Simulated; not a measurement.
# V_N in GaN (F-43m), charge +2

Aim: the structure, spin and electronic states of V_N in GaN (F-43m) with charge +2. The model is a cell of 64 host atoms with 1 N taken out.

Calculated with an electronic-structure code; plane-wave PAW DFT, r2SCAN; relaxation and single points of a defect supercell at fixed charge in a uniform background.

In doubt: warnings of the run leave room for a lower electronic state, so energies may not be the lowest and differences between runs may mislead.

## (1) Set-up

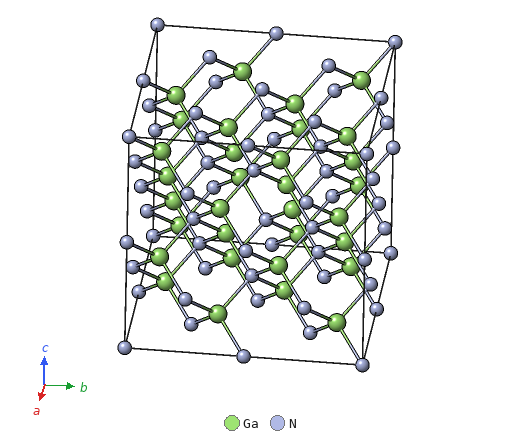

The starting structure, seen slightly off an axis (gallium green, nitrogen light blue). Bonds to atoms that aren't drawn are left out. Some periodic images of atoms are drawn too.

The cell holds 63 atoms: 32 Ga and 31 N. Cell: a = 8.996 Å, b = 8.996 Å, c = 8.996 Å, α = 90.0°, β = 90.0°, γ = 90.0°. It derives from GaN (space group F-43m). Nearest the centre at fractional (0.375, 0.375, 0.375): Ga11 at 1.95 Å, Ga18 at 1.95 Å, Ga33 at 1.95 Å, Ga56 at 1.95 Å, N7 at 3.18 Å, N6 at 3.18 Å, N5 at 3.18 Å, N13 at 3.18 Å. The cell carries charge +2.

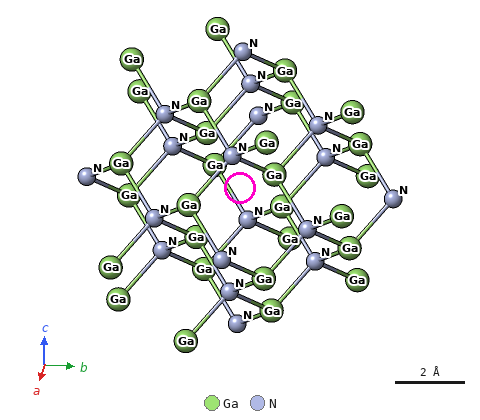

The atoms within 5 Å of the centre. A ring marks the centre wherever it is empty.

Structure file:

```xyz
63
Lattice="8.9964 0.0000 0.0000 0.0000 0.0000 -8.9964 0.0000 8.9964 0.0000" Properties=species:S:1:pos:R:3 pbc="T T T"
Ga    0.0000    0.0000    0.0000
Ga    0.0000    2.2491   -2.2491
Ga    2.2491    2.2491    0.0000
Ga    2.2491    0.0000   -2.2491
N     1.1245    3.3736   -1.1245
N     1.1245    1.1245   -3.3736
N     3.3736    1.1245   -1.1245
Ga    0.0000    4.4982    0.0000
Ga    0.0000    6.7473   -2.2491
Ga    2.2491    6.7473    0.0000
Ga    2.2491    4.4982   -2.2491
N     1.1245    7.8718   -1.1245
N     1.1245    5.6227   -3.3736
N     3.3736    5.6227   -1.1245
N     3.3736    7.8718   -3.3736
Ga    0.0000    0.0000   -4.4982
Ga    0.0000    2.2491   -6.7473
Ga    2.2491    2.2491   -4.4982
Ga    2.2491    0.0000   -6.7473
N     1.1245    3.3736   -5.6227
N     1.1245    1.1245   -7.8718
N     3.3736    1.1245   -5.6227
N     3.3736    3.3736   -7.8718
Ga    0.0000    4.4982   -4.4982
Ga    0.0000    6.7473   -6.7473
Ga    2.2491    6.7473   -4.4982
Ga    2.2491    4.4982   -6.7473
N     1.1245    7.8718   -5.6227
N     1.1245    5.6227   -7.8718
N     3.3736    5.6227   -5.6227
N     3.3736    7.8718   -7.8718
Ga    4.4982    0.0000    0.0000
Ga    4.4982    2.2491   -2.2491
Ga    6.7473    2.2491    0.0000
Ga    6.7473    0.0000   -2.2491
N     5.6227    3.3736   -1.1245
N     5.6227    1.1245   -3.3736
N     7.8718    1.1245   -1.1245
N     7.8718    3.3736   -3.3736
Ga    4.4982    4.4982    0.0000
Ga    4.4982    6.7473   -2.2491
Ga    6.7473    6.7473    0.0000
Ga    6.7473    4.4982   -2.2491
N     5.6227    7.8718   -1.1245
N     5.6227    5.6227   -3.3736
N     7.8718    5.6227   -1.1245
N     7.8718    7.8718   -3.3736
Ga    4.4982    0.0000   -4.4982
Ga    4.4982    2.2491   -6.7473
Ga    6.7473    2.2491   -4.4982
Ga    6.7473    0.0000   -6.7473
N     5.6227    3.3736   -5.6227
N     5.6227    1.1245   -7.8718
N     7.8718    1.1245   -5.6227
N     7.8718    3.3736   -7.8718
Ga    4.4982    4.4982   -4.4982
Ga    4.4982    6.7473   -6.7473
Ga    6.7473    6.7473   -4.4982
Ga    6.7473    4.4982   -6.7473
N     5.6227    7.8718   -5.6227
N     5.6227    5.6227   -7.8718
N     7.8718    5.6227   -5.6227
N     7.8718    7.8718   -7.8718
```

Known beforehand: the electronic dielectric constant, 6.00, and the static one, 10.56, computed on the host (DFPT, PBEsol, on the r2SCAN cell), and a cell off the functional's own equilibrium shifts the ionic part.

The cell's shortest repeat is 9.0 Å.

The run is spin-polarised, with the moment locked to 1 μB.

## (2) Relaxation, r2SCAN

Each atom starts 0.05 Å or so off its site in a random direction: a symmetric start keeps its symmetry, and would miss off-centre moves and Jahn–Teller distortions. Forces are taken at one point at (¼, ¼, ¼). The cell holds 2 electrons fewer than the neutral one, with a uniform background that keeps it neutral on the whole. The electron count is odd, so at least one spin is unpaired; this run locks the moment at 1 μB.

File qp2_M1.relax/input.yaml:

```yaml
crystal:
  lattice:
    - [4.49819389, 0.0, 0.0]
    - [0.0, 0.0, -4.49819389]
    - [0.0, 4.49819389, 0.0]
  atoms:
    - { symbol: Ga, position: [0.0, 0.0, 0.0] }
    - { symbol: Ga, position: [0.0, 0.5, 0.5] }
    - { symbol: Ga, position: [0.5, 0.0, 0.5] }
    - { symbol: Ga, position: [0.5, 0.5, 0.0] }
    - { symbol: "N", position: [0.25, 0.25, 0.75] }
    - { symbol: "N", position: [0.25, 0.75, 0.25] }
    - { symbol: "N", position: [0.75, 0.25, 0.25] }
    - { symbol: "N", position: [0.75, 0.75, 0.75] }
  supercell: [2, 2, 2]
  defects: [{ vacancy: 7 }]
total_charge: 2
basis:
  ecutwfc: 500
  xc_grid: 2
hamiltonian:
  xc: r2scan
  pseudopotentials: { kind: paw, paw: { folder: soft_1 } }
kpoints:
  mp_grid: { grid: [1, 1, 1], shift: [0.25, 0.25, 0.25] }
magnetization:
  spin_polarized: true
  initial_magnetization: 1
  spin_locking: { lock_magnetization: hard }
scf:
  occupations: { method: fixed }
  max_iter: 80
output:
  forces: true
  charged_corrections: { epsilon: 6.0, static_epsilon: 10.56 }
relax:
  f_tol: 0.02
  max_steps: 80
  random_displacement: { amplitude: 0.05, seed: 9439 }
checkpoint:
  write: "../qp2_M1.relax.run"
  compress: false
  write_wavefunctions: true
  write_every: 100000
```

The run is started by

```
$ dft run input.yaml --threads 8 --pin off --max-ram 15073MiB --backend cpu --events-out ev --progress --plain --runs-dir out
```

Numbers of over 12 decimals in the logs are rounded to 6 here.

The log of the run:

```text
[... repeated set-up lines and file paths are left out, and long positions are rounded to six places ...]
Warning: This run holds its total moment fixed (magnetization.spin_locking.lock_magnetization: hard) and mixes its density by anderson or broyden (scf.mixing.algorithm, typed or taken by auto). [...]
Engine: dft, aarch64-unknown-linux-gnu
Pseudopotentials: kind: paw
Pseudopotential: Ga, paw, valence charge 13, recommended cutoff 500 eV (meta_gga), soft_1/Ga.paw
Pseudopotential: N, paw, valence charge 5, recommended cutoff 500 eV (meta_gga), soft_1/N.paw
Functional definition: r2SCAN
  parameter k0 = 0.174
  parameter k1 = 0.065
  parameter a1 = 4.9479
  exchange = r2scan_x(k0 = k0, k1 = k1, a1 = a1)
  correlation = r2scan_c
Crystal: 63 atoms, lattice volume = 728.123 Å³
Basis set: ecut = 500 eV, 18613 PW (Γ), exchange–correlation on 144×144×144 points (8 copies of the dense FFT grid, shifted against one another)
Bands: 348, of which v1, the nominal top of the filled ones, is band 285 counted from 1 (284 counted from 0)
Symmetry: 1 space group operations
k-points: 1
Non-local potential: Ga, projectors of the file, l = 0: 2, l = 1: 2, l = 2: 3, l = 3: 1
Non-local potential: N, projectors of the file, l = 0: 2, l = 1: 2, l = 2: 1
PAW form: soft (Blöchl's): semilocal exchange-correlation on the pseudo side does not see the compensation charge
PAW frozen core: Ga, regenerated for the run's functional (the file was generated under x = pbe(κ = 0.804, μ = 0.219515), c = pbe(β = 0.066725))
PAW frozen core: N, regenerated for the run's functional (the file was generated under x = pbe(κ = 0.804, μ = 0.219515), c = pbe(β = 0.066725))
PAW one-centre angular grid: Ga, 590 points (default); XC on 160 Gauss nodes
PAW one-centre angular grid: N, 302 points (default); XC on 160 Gauss nodes
Initial density: superposition of atomic densities (chi_scale 0.1, normalization cell, long waves kept (reshape's long-wave potential 0.26 eV rms))
Starting moments: Σ|m| = 1 μB on 63 of 63 sites
Initial wavefunctions: pseudopotential atomic-orbital guess
Functional: x = r2scan, c = r2scan; τ floored in thin density (d = 2e-4 eV/Å³)
SCF iter   1: F=—  HF=-133293.660666 eV  |F-HF|=—  |Δ(HF+E_count)|=         —  Δρ=6.32e-2 (↑6.12e-2 ↓6.32e-2)  dr2=8.54e1  dr2_τ=2.16e0  dr2_m=4.74e-2  M=1.000 μB ∫|m|=1.047 μB  β_m=1.20  ethr=3.10e-3  ⟨swp⟩=4.0  Hψ=1826  notcnv=0  defer=116
preconditioner: auto → Resta (q_TF=auto, 2.618 Å⁻¹)  ε∞=4.3  [insulator: Δε(μ)=0.675 eV  Ē_g=17.949 eV  n_scr=250 (ndim 8)  ℏωp=32.8 eV  f_vac=0.000  ε∞_Penn≈4.3]
spin=Collinear: Resta preconditioning applied to the charge; magnetization (m = ρ↑ − ρ↓) channel mixes plain (no charge-response kernel on spin).
SCF iter   2: F=—  HF=-133278.256292 eV  |F-HF|=—  |Δ(HF+E_count)|=    1.54e1  Δρ=3.96e-2 (↑3.96e-2 ↓3.90e-2)  dr2=3.03e1  dr2_τ=1.19e-1  dr2_m=1.74e-3  M=1.000 μB ∫|m|=1.156 μB  β_m=1.20  ethr=3.10e-3  ⟨swp⟩=2.0  Hψ=1317  notcnv=0  defer=118  κ⁻¹=1.0e0(r=1)
SCF iter   3: F=—  HF=-133274.913285 eV  |F-HF|=—  |Δ(HF+E_count)|=    3.34e0  Δρ=1.78e-2 (↑1.69e-2 ↓1.78e-2)  dr2=5.28e0  dr2_τ=2.98e-2  dr2_m=4.62e-2  M=1.000 μB ∫|m|=1.235 μB  β_m=1.20  ethr=3.10e-3  ⟨swp⟩=2.0  Hψ=1147  notcnv=0  defer=122  κ⁻¹=7.8e-2(r=2)
SCF iter   4: F=—  HF=-133274.707657 eV  |F-HF|=—  |Δ(HF+E_count)|=   2.06e-1  Δρ=1.08e-2 (↑1.08e-2 ↓1.07e-2)  dr2=2.26e0  dr2_τ=1.48e-2  dr2_m=2.61e-3  M=1.000 μB ∫|m|=1.281 μB  β_m=1.20  ethr=9.27e-4  ⟨swp⟩=2.0  Hψ=952  notcnv=0  defer=122  κ⁻¹=1.7e-2(r=3)
SCF iter   5: F=—  HF=-133274.471889 eV  |F-HF|=—  |Δ(HF+E_count)|=   2.36e-1  Δρ=3.14e-3 (↑3.14e-3 ↓2.93e-3)  dr2=2.08e-1  dr2_τ=1.63e-3  dr2_m=3.57e-3  M=1.000 μB ∫|m|=1.342 μB  β_m=1.20  ethr=3.98e-4  ⟨swp⟩=3.0  Hψ=939  notcnv=0  defer=122  κ⁻¹=2.3e-3(r=4)
SCF iter   6: F=—  HF=-133274.529962 eV  |F-HF|=—  |Δ(HF+E_count)|=   5.81e-2  Δρ=2.20e-3 (↑2.03e-3 ↓2.20e-3)  dr2=7.55e-2  dr2_τ=4.27e-4  dr2_m=6.95e-4  M=1.000 μB ∫|m|=1.270 μB  β_m=1.20  ethr=3.66e-5  ⟨swp⟩=2.5  Hψ=1051  notcnv=0  defer=123  κ⁻¹=8.8e-4(r=5)
SCF iter   7: F=—  HF=-133274.562155 eV  |F-HF|=—  |Δ(HF+E_count)|=   3.22e-2  Δρ=1.36e-3 (↑1.36e-3 ↓1.31e-3)  dr2=2.54e-2  dr2_τ=1.20e-4  dr2_m=2.36e-4  M=1.000 μB ∫|m|=1.264 μB  β_m=1.20  ethr=1.33e-5  ⟨swp⟩=2.0  Hψ=769  notcnv=0  defer=123  κ⁻¹=1.9e-4(r=6)
SCF iter   8: F=—  HF=-133274.571621 eV  |F-HF|=—  |Δ(HF+E_count)|=   9.47e-3  Δρ=4.92e-4 (↑4.37e-4 ↓4.92e-4)  dr2=3.58e-3  dr2_τ=2.67e-5  dr2_m=1.27e-4  M=1.000 μB ∫|m|=1.266 μB  β_m=1.20  ethr=4.46e-6  ⟨swp⟩=2.0  Hψ=769  notcnv=0  defer=123  κ⁻¹=8.6e-5(r=7)
SCF iter   9: F=—  HF=-133274.571664 eV  |F-HF|=—  |Δ(HF+E_count)|=   4.33e-5  Δρ=2.25e-4 (↑1.50e-4 ↓2.25e-4)  dr2=5.91e-4  dr2_τ=4.33e-6  dr2_m=2.92e-5  M=1.000 μB ∫|m|=1.268 μB  β_m=1.20  ethr=6.29e-7  ⟨swp⟩=2.0  Hψ=860  notcnv=0  defer=123  κ⁻¹=8.0e-6(r=8)
SCF iter  10: F=—  HF=-133274.572071 eV  |F-HF|=—  |Δ(HF+E_count)|=   4.07e-4  Δρ=1.55e-4 (↑1.19e-4 ↓1.55e-4)  dr2=2.44e-4  dr2_τ=1.61e-6  dr2_m=5.27e-6  M=1.000 μB ∫|m|=1.266 μB  β_m=1.20  ethr=1.04e-7  ⟨swp⟩=2.0  Hψ=1131  notcnv=0  defer=123  κ⁻¹=4.6e-6(r=8)
SCF iter  11: F=—  HF=-133274.572319 eV  |F-HF|=—  |Δ(HF+E_count)|=   2.48e-4  Δρ=9.58e-5 (↑8.41e-5 ↓9.58e-5)  dr2=1.00e-4  dr2_τ=6.00e-7  dr2_m=6.30e-7  M=1.000 μB ∫|m|=1.266 μB  β_m=1.20  ethr=4.29e-8  ⟨swp⟩=2.0  Hψ=1116  notcnv=0  defer=123  κ⁻¹=8.5e-6(r=8)
SCF iter  12: F=—  HF=-133274.572416 eV  |F-HF|=—  |Δ(HF+E_count)|=   9.62e-5  Δρ=3.07e-5 (↑3.07e-5 ↓2.97e-5)  dr2=1.42e-5  dr2_τ=1.60e-7  dr2_m=6.62e-7  M=1.000 μB ∫|m|=1.266 μB  β_m=1.20  ethr=1.76e-8  ⟨swp⟩=2.0  Hψ=1145  notcnv=0  defer=123  κ⁻¹=3.6e-6(r=8)
SCF iter  13: F=—  HF=-133274.572418 eV  |F-HF|=—  |Δ(HF+E_count)|=   2.78e-6  Δρ=1.34e-5 (↑1.31e-5 ↓1.34e-5)  dr2=3.82e-6  dr2_τ=2.70e-8  dr2_m=9.05e-8  M=1.000 μB ∫|m|=1.266 μB  β_m=1.20  ethr=1.76e-9  ⟨swp⟩=3.0  Hψ=1842  notcnv=0  κ⁻¹=2.9e-5(r=8)
SCF iter  14: F=-133274.572419 eV  HF=-133274.572419 eV  |F-HF|=6.18e-8  |Δ(HF+E_count)|=   8.02e-7  Δρ=8.16e-6 (↑5.74e-6 ↓8.16e-6)  dr2=6.96e-7  dr2_τ=8.64e-9  dr2_m=4.84e-8  M=1.000 μB ∫|m|=1.266 μB  ethr=6.71e-10  ⟨swp⟩=3.0  Hψ=1825  notcnv=0
SCF 1 converged in 14 iterations: F = -133274.572419 eV  dr2 = 6.96e-7
  greatest PAW one-centre occupation: 0.994 electrons in one spin orbital (limit 2), on the Ga atom at site 18 (counted from 0), in its partial waves of l = 2
relax step   1: F+E_penalty+E_count = -133274.57241919 eV  Δ(F+E_penalty+E_count) = +0.000e0 eV  max|allowed force component| = 1.586e0 eV/Å  Δτ_max = 0.0000 Å  (14 SCF iters, dr2 threshold 1.00e-5 eV, accepted)
[...]
SCF iter   4: F=—  HF=-133276.716803 eV  |F-HF|=—  |Δ(HF+E_count)|=   8.20e-6  Δρ=1.98e-5 (↑1.98e-5 ↓1.95e-5)  dr2=8.00e-6  dr2_τ=3.36e-8  dr2_m=1.94e-7  M=1.000 μB ∫|m|=1.117 μB  β_m=1.20  ethr=4.90e-8  ⟨swp⟩=2.0  Hψ=1151  notcnv=0  defer=123  κ⁻¹=5.3e-3(r=3)
SCF iter   5: F=—  HF=-133276.716725 eV  |F-HF|=—  |Δ(HF+E_count)|=   7.74e-5  Δρ=1.36e-5 (↑1.36e-5 ↓1.33e-5)  dr2=5.09e-6  dr2_τ=1.36e-8  dr2_m=1.29e-8  M=1.000 μB ∫|m|=1.117 μB  β_m=1.20  ethr=1.41e-9  ⟨swp⟩=2.0  Hψ=1113  notcnv=0  defer=118  κ⁻¹=4.3e-4(r=4)
SCF iter   6: F=—  HF=-133276.716736 eV  |F-HF|=—  |Δ(HF+E_count)|=   1.08e-5  Δρ=5.57e-6 (↑5.27e-6 ↓5.57e-6)  dr2=7.79e-7  dr2_τ=3.06e-9  dr2_m=4.33e-8  M=1.000 μB ∫|m|=1.117 μB  β_m=1.20  ethr=8.95e-10  ⟨swp⟩=2.0  Hψ=1147  notcnv=0  defer=118  κ⁻¹=1.4e-4(r=5)
SCF iter   7: F=—  HF=-133276.716736 eV  |F-HF|=—  |Δ(HF+E_count)|=   2.94e-7  Δρ=2.56e-6 (↑2.37e-6 ↓2.56e-6)  dr2=1.09e-7  dr2_τ=6.87e-10  dr2_m=2.26e-9  M=1.000 μB ∫|m|=1.117 μB  β_m=1.20  ethr=1.37e-10  ⟨swp⟩=2.0  Hψ=1147  notcnv=0  defer=118  κ⁻¹=4.3e-5(r=6)
SCF iter   8: F=—  HF=-133276.716736 eV  |F-HF|=—  |Δ(HF+E_count)|=   3.30e-7  Δρ=1.39e-6 (↑1.38e-6 ↓1.39e-6)  dr2=2.48e-8  dr2_τ=1.54e-10  dr2_m=5.42e-10  M=1.000 μB ∫|m|=1.117 μB  β_m=1.20  ethr=1.76e-11  ⟨swp⟩=3.0  Hψ=1842  notcnv=0  κ⁻¹=8.7e-6(r=7)
SCF iter   9: F=-133276.716737 eV  HF=-133276.716736 eV  |F-HF|=8.79e-8  |Δ(HF+E_count)|=   2.69e-7  Δρ=7.80e-7 (↑7.41e-7 ↓7.80e-7)  dr2=8.83e-9  dr2_τ=5.55e-11  dr2_m=4.96e-11  M=1.000 μB ∫|m|=1.117 μB  ethr=4.35e-12  ⟨swp⟩=3.0  Hψ=1842  notcnv=0
SCF 8 converged in 9 iterations: F = -133276.716737 eV  dr2 = 8.83e-9
relax step   8: F+E_penalty+E_count = -133276.71673657 eV  Δ(F+E_penalty+E_count) = -1.943e-4 eV  max|allowed force component| = 1.191e-2 eV/Å  Δτ_max = 0.0063 Å  (9 SCF iters, accepted)
NSCF: frozen V_eff on 1 k-points
the band table was solved once a step of the walk had ended and its energy, with any forces and stress, was formed, with the checks that follow a solve (2675 applications of the Hamiltonian). They found nothing against the state; [...]
iter 1 solved again at ethr=1.55e-12 eV; its pass at ethr=3.10e-3 eV (dr2=8.83e-9 eV) is discarded
SCF iter   1: F=—  HF=-133276.716736 eV  |F-HF|=—  |Δ(HF+E_count)|=         —  Δρ=7.79e-7 (↑7.41e-7 ↓7.79e-7)  dr2=8.82e-9  dr2_τ=5.55e-11  dr2_m=4.96e-11  M=1.000 μB ∫|m|=1.117 μB  β_m=1.20  ethr=1.55e-12  ⟨swp⟩=2.0  Hψ=2422  notcnv=0
SCF iter   2: F=-133276.716737 eV  HF=-133276.716737 eV  |F-HF|=4.73e-8  |Δ(HF+E_count)|=   4.69e-8  Δρ=6.35e-7 (↑6.35e-7 ↓6.34e-7)  dr2=6.09e-9  dr2_τ=2.70e-11  dr2_m=3.26e-12  M=1.000 μB ∫|m|=1.117 μB  ethr=1.55e-12  ⟨swp⟩=3.0  Hψ=1732  notcnv=0
SCF 9 converged in 2 iterations: F = -133276.716737 eV  dr2 = 6.09e-9
NSCF: frozen V_eff on 1 k-points
the band table was solved once a step of the walk had ended and its energy, with any forces and stress, was formed, with the checks that follow a solve (2050 applications of the Hamiltonian). They found nothing against the state; [...]
SCF converged after 2 iterations
Stability not checked: this state was not tested for a lower state beside it, because the mixer in use, unlike msr1, does not test its closes by its own steps (another_mixer; see scf.mixing.algorithm and scf.lower_state_search)
Magnetization: 1.0000 μB (285.0000 up, 284.0000 down)
Absolute magnetization: 1.1235 μB (∫|ρ↑−ρ↓|, with the PAW one-centre terms)
Spin contamination: 0.0030 ħ² per cell (⟨S²⟩ above its minimum at these occupations)
Per-site moments (μB) at R_I (Å): [(0.000210263, 0.801487), (-5.906748327170338e-5, 0.799688), (-5.989253654411049e-5, 0.799773), [... 60 left out ...]
Free energy (F): -133276.716737 eV
Harris-Foulkes:  -133276.716737 eV  (|F-HF|=4.73e-8)
Internal energy: -133276.716737 eV  (E = F + TS)
E sigma→0 (E₀):  -133276.716737 eV
Fermi energy:    9.534779 (↑ 9.534779, ↓ 9.085110) eV
--- Per-component energies (eV) ---
  E_band       = -576.603688
  E_kinetic    = 7537.518519
  E_local      = -45917.125562  (includes V_loc(G=0)·N_el)
  E_nonlocal   = -1738.874304
  E_hartree    = 29050.985295
  E_xc         = -3627.708348
  E_vxc        = -4368.209652  (∫ρ·V_xc dr)
  E_paw        = -68385.416531  (= ΣΔE_a)
  E_vpaw       = -14430.048643  (= ΣTr[D̂ρ^β])
  E_aug_tail   = 0.000585  (compensation charges beyond the density's cutoff)
  E_vtau       = 238.164690  (kinetic-family band-sum trace: ∫τ·v_τ [+ j·A + Jᵃ·Aᵃ] dr)
  E_ewald      = -50174.281791
  E_core_change = -21.814600  (= ΣΔE_core)
  E_smearing   = -0.000000  (= −TS)
  E_closure    = -0.000000  (closes the sum)
  E_deformation_potential = 35.872797  (in the stress; not in F)
  Σ components = -133276.716737   (vs F -133276.716737, Δ=0.00e0)
--- Forces (eV/Å), atoms counted from 1 ---
  atom   1  Ga     0.00038990    -0.00194592    -0.00657256
  atom   2  Ga     0.00306521     0.00214419    -0.00225697
  [... 2 atoms left out ...]
  atom   5  N     -0.00326719    -0.00324986     0.00295244
  atom   6  N     -0.00011206     0.00300910     0.00269285
  [... 4 atoms left out ...]
  atom  11  Ga    -0.00493259     0.00974446    -0.00081139
  [... 1 atom left out ...]
  atom  13  N      0.00455399    -0.00190923     0.00198832
  atom  14  N      0.00023297    -0.00378624     0.00218406
  [... 3 atoms left out ...]
  atom  18  Ga    -0.00109964     0.00137700    -0.00779903
  [... 3 atoms left out ...]
  atom  22  N      0.00088144     0.00504272     0.00653545
  [... 7 atoms left out ...]
  atom  30  N     -0.00175726     0.00152702    -0.00079860
  [... 2 atoms left out ...]
  atom  33  Ga     0.00445795    -0.00257899    -0.00275044
  [... 22 atoms left out ...]
  atom  56  Ga     0.00669156     0.00396978    -0.00722281
  [... 7 atoms left out ...]
  max |Σ_I F_I| component: 1.07e-2 eV/Å
--- Charged-cell corrections in eV (Makov–Payne, q = +2.000 e, ε = 10.560) ---
  F (periodic)     = -133276.716737  (uncorrected; the corrections below are reported, never added to it)
  E_corr1          = +0.860111  (monopole, q²α_M/2εL)
  F Makov-Payne    = -133275.856625  (F + E_corr1; no measured alignment; for a localised charge, not one spread in a band: unchecked)
  no potential alignment in this run, which stands beside a crystal: run the host's input off dft write-host-input, and read the two finished runs by dft place-levels (neither reads a slab, a wire or a sheet, whose cell leaves a vacuum)
--- Band table (eV) ---
  k-point 0 ↑: bands = ["-7.3168", "-6.9949", "-6.9943", "-6.9488", [... 340 left out ...] "18.5530", "18.5673", "18.6527", "19.1346"]
  k-point 0 ↓: bands = ["-7.2966", "-6.9746", "-6.9740", "-6.9198", [... 340 left out ...] "18.5655", "18.5794", "18.6780", "19.2243"]
--- Relaxed structure (8 steps of the walk, 7 accepted, 0 SCFs on fresh bases) ---
  F+E_penalty+E_count = -133276.71673657 eV   max|allowed force component| = 1.191e-2 eV/Å
  atoms:
    - { symbol: Ga, position: [-0.000119, -0.000400, -0.001210] }
    - { symbol: Ga, position: [-0.001285, 0.249954, 0.249108] }
    [... 2 atoms left out ...]
    - { symbol: N, position: [0.125416, 0.125182, 0.372952] }
    - { symbol: N, position: [0.125379, 0.373814, 0.124281] }
    [... 4 atoms left out ...]
    - { symbol: Ga, position: [0.238125, 0.237873, 0.511132] }
    [... 1 atom left out ...]
    - { symbol: N, position: [0.125516, 0.376072, 0.623942] }
    - { symbol: N, position: [0.376292, 0.125296, 0.623953] }
    [... 3 atoms left out ...]
    - { symbol: Ga, position: [0.238077, 0.512020, 0.236972] }
    [... 3 atoms left out ...]
    - { symbol: N, position: [0.376284, 0.624830, 0.124399] }
    [... 7 atoms left out ...]
    - { symbol: N, position: [0.374280, 0.624844, 0.623978] }
    [... 2 atoms left out ...]
    - { symbol: Ga, position: [0.512286, 0.237805, 0.236973] }
    [... 22 atoms left out ...]
    - { symbol: Ga, position: [0.513487, 0.513230, 0.512406] }
    [... 7 atoms left out ...]
```

The job ended after 3.9 min (8 threads of Arm Neoverse V2, shared host; peak memory 4 GiB; 30 min of CPU time).

[end of part 1 of 2]

[Logs are printed without paths, hosts, clocks, repeated set-up lines and the standing remarks that a program may print on its own settings, such as how far it seeks lower states.]

[Hosts, paths, dates, database ids (printed as entryN), source tags and the programs' standing remarks are cut or masked in the printed files.]

[A defect's name tells the site on which it was built; relaxed atoms can leave that site.]

[For some hosts the program warned that the k-mesh of the response run may be too coarse for force constants and the static dielectric constant; such warnings are not shown here.]
